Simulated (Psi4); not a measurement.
# TPSSh/cc-pVDZ run of C4H6 (1-butyne)

Aim: the vertical ionisation energy of C4H6 (1-butyne) at TPSSh/cc-pVDZ, from 2 runs. The job is set up through a QCSchema input.

Program for the calculation: Psi4 1.11.

2 further runs of the same task are left out: 2 set aside as unsound or not needed.

**What was measured.**

From NIST CCCBDB, for the gas: dipole moment 0.78 D.

How close the calculation comes is told below.

## (1) Starting point

C4H6 has 10 atoms, charge 0, and is taken as a singlet. As SMILES, `C#CCC`. Geometry: relaxed at PBE0-D4/def2-TZVP.

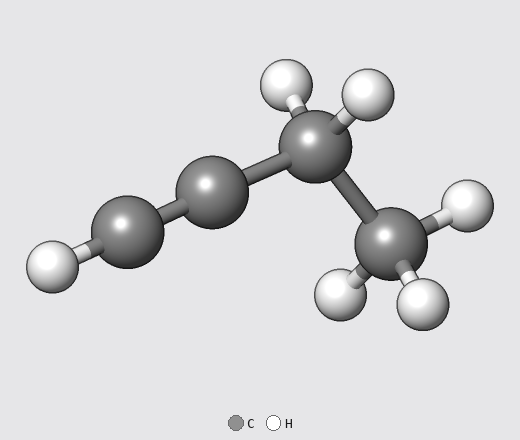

Viewed from a chosen angle; carbon grey, hydrogen white.

## (2) Energy and forces at TPSSh/cc-pVDZ

Contents of job.json:

```json
{
  "schema_name": "qcschema_input",
  "schema_version": 1,
  "molecule": {
    "schema_name": "qcschema_molecule",
    "schema_version": 2,
    "symbols": ["C", "C", "C", "C", "H", "H", "H", "H", "H", "H"],
    "geometry": [-1.34312284, 3.17513673, -2.61033539, -0.11036001, 1.68066572, -1.42952112, 1.33303171, -0.15057338, 0.02195862, -0.33444373, -1.8705643, 1.628377, -2.42595481, 4.50399214, -3.66130657, 2.47196964, -1.28635547, -1.2799304, 2.67428372, 0.86163952, 1.22966369, 0.82359934, -3.21313912, 2.68350558, -1.44242795, -0.76834375, 2.97342737, -1.64657506, -2.9324581, 0.44416123],
    "molecular_charge": 0,
    "molecular_multiplicity": 1,
    "fix_symmetry": "c1"
  },
  "driver": "gradient",
  "model": {
    "method": "tpssh",
    "basis": "cc-pVDZ"
  },
  "keywords": {
    "puream": true,
    "e_convergence": 1e-09,
    "d_convergence": 1e-08,
    "scf_type": "pk",
    "dft_radial_points": 99,
    "dft_spherical_points": 590
  }
}
```

Run with:

```
psi4 --qcschema job.json -n 1 --memory 2200MB
```

stdout:

```text
[...]
  Running in c1 symmetry.
[...]
  Nuclear repulsion =  103.209979327237917
[...]
  Multiplicity = 1
[...]
  Nalpha       = 15
  Nbeta        = 15
[...]
    Number of basis functions: 86
[...]
   @RKS iter   1:  -155.63885934452935   -3.35213e-01   8.88906e-03 ADIIS/DIIS
[...]
   @RKS iter  11:  -155.98632392111352   -2.94449e-11   8.57870e-09 DIIS
[...]
    Orbital Energies [Eh]
    ---------------------
    Doubly Occupied:
       1A    -10.148280     2A    -10.124473     3A    -10.115739
       4A    -10.108070     5A     -0.781243     6A     -0.704043
       7A     -0.623756     8A     -0.506525     9A     -0.448540
      10A     -0.442833    11A     -0.383401    12A     -0.356183
      13A     -0.348732    14A     -0.250267    15A     -0.249157
[...]
  @RKS Final Energy:  -155.98632392111352
   => Energetics <=
    Nuclear Repulsion Energy =            103.2099793272379173
    One-Electron Energy =                -412.3395926273307737
    Two-Electron Energy =                 174.7930702655014272
    DFT Exchange-Correlation Energy =     -21.6497808865221089
    Empirical Dispersion Energy =           0.0000000000000000
    VV10 Nonlocal Energy =                  0.0000000000000000
    Total Energy =                       -155.9863239211135237
[...]
 Multipole Moments:
 ------------------------------------------------------------------------------------
     Multipole            Electronic (a.u.)      Nuclear  (a.u.)        Total (a.u.)
 ------------------------------------------------------------------------------------
 L = 1.  Multiply by 2.5417464519 to convert [e a0] to [Debye]
 Dipole X            :         -0.3739384            0.5010480            0.1271096
 Dipole Y            :          2.9118305           -3.1222669           -0.2104364
 Dipole Z            :         -2.4621720            2.6319592            0.1697872
 Magnitude           :                                                    0.2987776
[...]
  -Total Gradient:
     Atom            X                  Y                   Z
    ------   -----------------  -----------------  -----------------
       1        0.013641490356    -0.016556006219     0.013078004569
       2       -0.012556529998     0.014783090597    -0.011652555247
       3       -0.000616834011     0.000557945540    -0.000417997462
       4       -0.000250665137     0.000317328050    -0.000245060240
       5        0.003212992801    -0.004000755324     0.003165487127
       6       -0.003453493691     0.003478599538     0.003599687481
       7       -0.004029617264    -0.002728306963    -0.003642387683
       8       -0.003647619033     0.004149874961    -0.003264539918
       9        0.003522261788    -0.003460026872    -0.004354995930
      10        0.004178952441     0.003459208047     0.003733463396
[...]
```

Wall time 89 s (1 thread of Intel Xeon Platinum 8259CL at 2.50GHz (Skylake/Cascade Lake), shared host); peak memory 1.4 GiB.

## (3) The doublet cation, same level

Contents of input.json:

```json
{
 "schema_name": "qcschema_input",
 "schema_version": 1,
 "molecule": {
  "schema_name": "qcschema_molecule",
  "schema_version": 2,
  "symbols": ["C", "C", "C", "C", "H", "H", "H", "H", "H", "H"],
  "geometry": [-1.34312284, 3.17513673, -2.61033539, -0.11036001, 1.68066572, -1.42952112, 1.33303171, -0.15057338, 0.02195862, -0.33444373, -1.8705643, 1.628377, -2.42595481, 4.50399214, -3.66130657, 2.47196964, -1.28635547, -1.2799304, 2.67428372, 0.86163952, 1.22966369, 0.82359934, -3.21313912, 2.68350558, -1.44242795, -0.76834375, 2.97342737, -1.64657506, -2.9324581, 0.44416123],
  "molecular_charge": 1,
  "molecular_multiplicity": 2,
  "fix_symmetry": "c1",
  "fix_com": true,
  "fix_orientation": true
 },
 "driver": "gradient",
 "model": {
  "method": "tpssh",
  "basis": "cc-pVDZ"
 },
 "keywords": {
  "reference": "uks",
  "puream": true,
  "e_convergence": 1e-09,
  "d_convergence": 1e-08,
  "scf_type": "pk",
  "dft_radial_points": 99,
  "dft_spherical_points": 590,
  "maxiter": 100
 }
}
```

Run with:

```
psi4 --qcschema input.json -n 1 --memory 2200MB
```

stdout:

```text
[...]
  Running in c1 symmetry.
[...]
  Nuclear repulsion =  103.209979327237903
[...]
  Multiplicity = 2
[...]
  Nalpha       = 15
  Nbeta        = 14
[...]
    Number of basis functions: 86
[...]
   @UKS iter   1:  -155.41622217350965   -1.12576e-01   7.14452e-03 ADIIS/DIIS
[...]
   @UKS iter  23:  -155.62300127504588   -2.05745e-10   6.99099e-09 DIIS
[...]
   @S^2 Observed:                7.529601248E-01
[...]
  @UKS Final Energy:  -155.62300127504588
   => Energetics <=
    Nuclear Repulsion Energy =            103.2099793272379031
    One-Electron Energy =                -404.7119623258713546
    Two-Electron Energy =                 167.2415568511986521
    DFT Exchange-Correlation Energy =     -21.3625751276110627
    Empirical Dispersion Energy =           0.0000000000000000
    VV10 Nonlocal Energy =                  0.0000000000000000
    Total Energy =                       -155.6230012750458798
[...]
 Multipole Moments:
 ------------------------------------------------------------------------------------
     Multipole            Electronic (a.u.)      Nuclear  (a.u.)        Total (a.u.)
 ------------------------------------------------------------------------------------
 L = 1.  Multiply by 2.5417464519 to convert [e a0] to [Debye]
 Dipole X            :          2.1343408           -2.2744743           -0.1401336
 Dipole Y            :        -12.9323687           14.1733238            1.2409551
 Dipole Z            :         10.8958297          -11.9476044           -1.0517748
 Magnitude           :                                                    1.6327392
[...]
  -Total Gradient:
     Atom            X                  Y                   Z
    ------   -----------------  -----------------  -----------------
       1        0.050503085629    -0.062180732052     0.049190610343
       2       -0.074844081544     0.081376055878    -0.063608579795
       3        0.039290840467    -0.005780419792     0.001373168671
       4       -0.001179241851     0.001939411498    -0.001380952604
       5        0.007665286222    -0.009316697882     0.007363124993
       6       -0.012594856335     0.001007721381     0.010672858375
       7       -0.013576387014    -0.009301838554    -0.001282779302
       8       -0.004415729229     0.001768154506    -0.001143024023
       9        0.004215651563    -0.003451776415    -0.004855942924
      10        0.004937174676     0.003941758356     0.003669956775
[...]
```

It took 3.9 min on 1 thread of Intel Xeon Platinum 8259CL at 2.50GHz (Skylake/Cascade Lake), shared host; peak memory 1.4 GiB.

## (4) Outcome

Level: TPSSh/cc-pVDZ.

```
                                          quantity          value
                        singlet C4H6: total energy  -155.98632 Eh
                       singlet C4H6: dipole moment         0.76 D
                         singlet C4H6: HOMO energy       -6.78 eV
                         singlet C4H6: LUMO energy        1.06 eV
                       singlet C4H6: HOMO–LUMO gap        7.84 eV
            singlet C4H6: largest force on an atom     1.292 eV/Å
                      doublet cation: total energy  -155.62300 Eh
doublet cation: HOMO energy (highest over α and β)      -14.33 eV
 doublet cation: LUMO energy (lowest over α and β)      -12.87 eV
                              doublet cation: ⟨S²⟩          0.753
          doublet cation: largest force on an atom     6.559 eV/Å
vertical ionisation energy (to the doublet cation)       9.887 eV
```

**Reading.** The vertical ionisation energy comes to 9.89 eV (954 kJ/mol). The largest force (singlet C4H6) is 1.29 eV/Å: the shape isn't a stationary point for this species at this level. The negative HOMO energy of the first species, 6.78 eV, lies 3.11 eV below that difference. At TPSSh/cc-pVDZ: The measured dipole moment is 0.78 D (NIST CCCBDB); the computed value is 0.02 D (2.6 %) too low.
